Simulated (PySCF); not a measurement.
**Energy of Mo along an even scaling of the cell**

System: Mo (Im-3m, 1 atom in the cell).
Method: Kohn-Sham DFT of a periodic cell in Gaussian orbitals, PBEsol, DZVP-MOLOPT-SR/GTH-PBE, no spin polarisation (PySCF 2.14.0).

The 7 runs differ only in the geometry, by an even scaling of the cell at fixed fractional positions. The structure derives from a Materials Project entry.

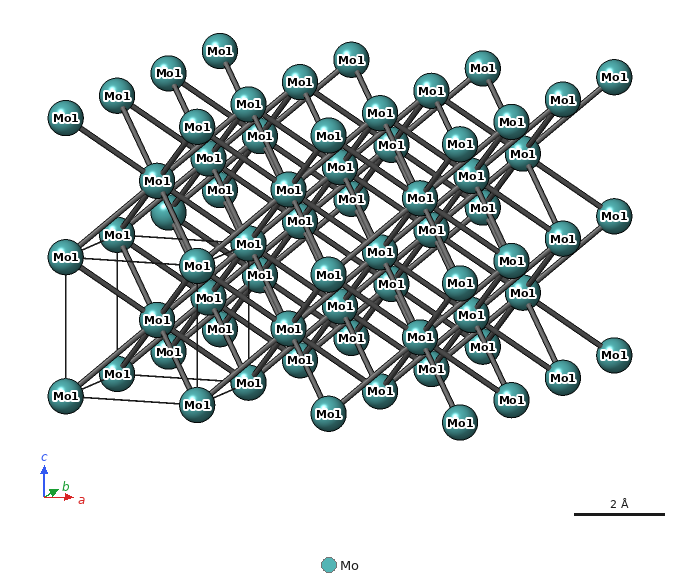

Figure 1. The structure of run 4 (ball-and-stick view of the cell 2 times as large as that of the calculation, set on its symmetry axes, repeated 3 × 3 × 2, seen slightly off an axis; atoms are numbered from 1 in the order of the input). An atom can appear more than once, as a periodic image.

**Input file of run 4**
```python
import json
import numpy as np
from pyscf.pbc import gto, scf, dft, df

cell = gto.Cell()
cell.basis = 'DZVP-MOLOPT-SR-GTH-q14'
cell.pseudo = 'GTH-PBE-q14'
cell.fromfile('Mo.cif')
cell.ke_cutoff = 76  # hartree
cell.exp_to_discard = 0.02
cell.precision = 1e-08
cell.space_group_symmetry = True
cell.symmorphic = False
cell.max_memory = 5880  # MB
cell.verbose = 4
cell.build()

res = {}
kpts = cell.make_kpts([6, 6, 6], space_group_symmetry=True, time_reversal_symmetry=True)
cell.space_group_symmetry = False  # the mesh holds the operations; no search on the supercells of the integral code
mf = dft.KRKS(cell, kpts, xc='pbesol')
mf = mf.multigrid_numint()
mf = mf.smearing(sigma=0.00183747, method='fermi')  # hartree
mf.conv_tol = 1e-07
mf.max_cycle = 60

mf.kernel()
res.update(converged=bool(mf.converged), e_tot=mf.e_tot, nelec=cell.nelectron, nao=cell.nao, mesh=list(map(int, cell.mesh)), a=cell.lattice_vectors().tolist(), coords=cell.atom_coords().tolist(),
           mo_energy=[np.real(x).tolist() for x in mf.mo_energy], mo_occ=[np.real(x).tolist() for x in mf.mo_occ])
res.update(e_free=mf.e_free, e_zero=mf.e_zero)
res.update(kpts=kpts.kpts_scaled_ibz.tolist(), weights=kpts.weights_ibz.tolist())
res['parts'] = {k: float(np.real(v)) for k, v in mf.scf_summary.items() if np.isscalar(v)}
json.dump(res, open('results.json', 'w'))
if not mf.converged:
    raise SystemExit('SCF not converged')

print('levels (eV)')
for i, kp in enumerate(res['kpts'][:40]):
    print('k %7.4f %7.4f %7.4f  ' % tuple(kp), ' '.join('%.3f' % (x * 27.211386) for x in res['mo_energy'][i][:12]))

mf = mf.to_khf()  # unfold to the whole mesh
kpts = mf.kpts
# Mulliken populations
dm, s = np.asarray(mf.make_rdm1()), np.asarray(mf.get_ovlp())
sites = cell.aoslice_by_atom()[:, 2:]
tot = np.einsum('kij,kji->i', dm, s).real / len(kpts)
res['mulliken'] = [cell.atom_charge(i) - tot[a0:a1].sum() for i, (a0, a1) in enumerate(sites)]
print('Mulliken charges', np.round(res['mulliken'], 5))
res['done'] = True
json.dump(res, open('results.json', 'w'))
```

**File Mo.cif of run 4**
```
data_Mo
_cell_length_a 2.74323761
_cell_length_b 2.74323761
_cell_length_c 2.74323761
_cell_angle_alpha 109.47122063
_cell_angle_beta 109.47122063
_cell_angle_gamma 109.47122063
_space_group_name_H-M_alt 'P1'
_space_group_name_Hall 'P 1'
_space_group_IT_number 1
loop_
_space_group_symop_operation_xyz
'x,y,z'
loop_
_atom_site_label
_atom_site_type_symbol
_atom_site_symmetry_multiplicity
_atom_site_Wyckoff_symbol
_atom_site_fract_x
_atom_site_fract_y
_atom_site_fract_z
_atom_site_occupancy
Mo1 Mo 1 a 0.0000000000 0.0000000000 0.0000000000 1
```

Command:
```bash
OMP_NUM_THREADS=4 python -u run.py > log
```

Lattice vectors (Å) and fractional positions of run 4:
```
  -1.583809    1.583809    1.583809
   1.583809   -1.583809    1.583809
   1.583809    1.583809   -1.583809
Mo  0.000000  0.000000  0.000000
```

Run 2 has the same physical settings and fractional positions; its lattice vectors (Å) are:
```
  -1.562404    1.562404    1.562404
   1.562404   -1.562404    1.562404
   1.562404    1.562404   -1.562404
```

**Results, with one run withheld**

```csv
run,volume per atom (Å³),"free energy per atom, from the lowest run given (meV)"
1,14.938,7.81
2,15.256,?
3,15.574,0.00
4,15.892,13.65
5,16.209,37.21
6,16.527,69.64
7,16.845,110.00
```

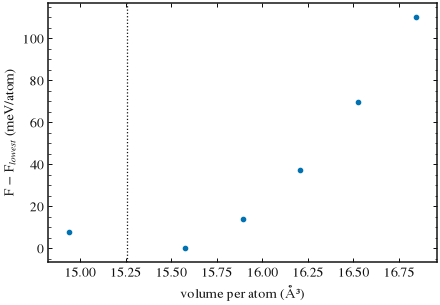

Figure 2. Free energy per atom of the runs given; the dotted line marks run 2.

Fit the runs given and predict run 2.

A cubic polynomial in V^(−2/3) (the Birch–Murnaghan form), fitted to the 6 runs given, misses them by at most 0.02 meV per atom. With x = V^(−2/3) − 0.15764 Å⁻², it reads F = 19.053 − 10261 x + 1.1847e+06 x² + 2.7212e+06 x³ (meV per atom). At run 2 it gives −2.41 meV per atom, and the run itself gives −2.58. The fit has its minimum at 15.350 Å³ per atom, where V d²F/dV² gives 297 GPa: the bulk modulus at this level, since symmetry fixes the shape and the positions.

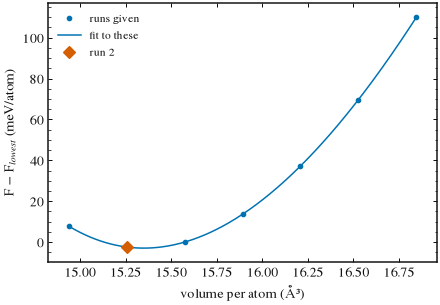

Figure 3. The fit and the withheld run.

**Output, shortened to warnings, some set-up lines, iterations and results (run 2)**
```
k-points in IBZ                         weights
[...]
cycle= 1 E= -67.9909452938881  delta_E= -0.224  |g|= 2.39  |ddm|= 14.7
cycle= 2 E= -68.0279251373562  delta_E= -0.037  |g|= 1.88  |ddm|=   16
cycle= 3 E= -68.1595057048041  delta_E= -0.132  |g|= 0.058  |ddm|= 7.42
cycle= 4 E= -68.1596045966688  delta_E= -9.89e-05  |g|= 0.00322  |ddm|= 0.213
cycle= 5 E= -68.1596052326657  delta_E= -6.36e-07  |g|= 9.51e-05  |ddm|= 0.0123
cycle= 6 E= -68.1596052231045  delta_E= 9.56e-09  |g|= 1.53e-07  |ddm|= 0.000352
    sigma = 0.00183747  Optimized mu = 0.80814186099  entropy = 0.019857805703
nelec by numeric integration = 14.000000000196236
    Total E(T) = -68.1596052231024  Free energy = -68.1596417112247  E0 = -68.1596234671636
Extra cycle  E= -68.1596052231024  delta_E= 2.09e-12  |g|= 1.23e-07  |ddm|= 1.02e-06
converged SCF energy = -68.1596052231024
levels (eV)
k  0.0000  0.0000  0.0000   -40.655 -12.746 -12.746 -12.746 14.648 20.610 20.610 20.610 23.770 23.770 39.738 39.738
k  0.5000  0.5000 -0.0000   -40.372 -14.271 -13.230 -12.759 16.498 18.480 23.757 23.802 24.448 27.023 34.154 36.232
k  0.5000  0.5000  0.5000   -40.169 -13.793 -13.793 -13.793 16.332 16.332 26.233 26.233 26.233 31.974 31.974 31.974
k  0.6667  0.3333 -0.0000   -40.444 -13.909 -13.112 -12.755 16.837 18.928 21.326 23.556 24.130 24.784 37.522 37.815
k  0.6667  0.5000  0.5000   -40.220 -13.916 -13.657 -13.546 17.015 17.340 23.120 23.624 26.420 31.202 32.759 35.125
k  0.6667  0.6667  0.3333   -40.277 -13.750 -13.525 -13.525 17.645 17.991 22.777 22.777 24.397 27.370 38.018 38.018
k  0.6667  0.6667  0.6667   -40.336 -13.807 -13.807 -12.940 18.055 19.612 19.612 24.276 24.276 32.604 32.946 32.946
k  0.8333  0.1667  0.0000   -40.586 -13.148 -12.870 -12.749 15.780 19.975 20.417 21.780 23.160 23.809 39.964 40.330
k  0.8333  0.5000  0.3333   -40.297 -13.964 -13.621 -13.126 18.208 18.467 20.125 23.312 25.151 29.752 34.561 36.236
k  0.8333  0.5000  0.5000   -40.322 -14.155 -13.375 -13.029 17.267 19.739 20.117 22.381 26.815 28.300 33.733 38.764
k  0.8333  0.6667  0.3333   -40.389 -13.836 -13.253 -13.041 17.777 19.571 20.123 22.234 24.462 25.739 37.608 39.851
k  0.8333  0.6667  0.5000   -40.372 -14.082 -13.329 -12.875 17.393 18.798 21.071 23.519 24.742 28.204 34.641 37.003
k  0.8333  0.8333  0.1667   -40.521 -13.235 -13.000 -13.000 16.797 20.717 20.717 21.117 21.692 24.749 40.205 43.244
k  0.8333  0.8333  0.3333   -40.480 -13.663 -13.036 -12.839 17.290 19.432 19.679 22.845 24.211 24.486 39.271 39.464
k  0.8333  0.8333  0.6667   -40.356 -13.898 -13.450 -13.142 18.486 18.656 20.596 24.343 24.533 31.478 32.513 36.025
k  0.8333  0.8333  0.8333   -40.398 -13.953 -13.106 -13.106 18.783 18.783 19.149 24.164 24.164 28.524 36.778 37.389
Mulliken charges [-0.]
```

Timing: 7 timed runs behind this needed 66 to 96 s of wall time each (median 92 s), on 4 threads of Intel Xeon at 2.5 GHz (Skylake/Cascade Lake). The hosts were shared, so the times are rough.
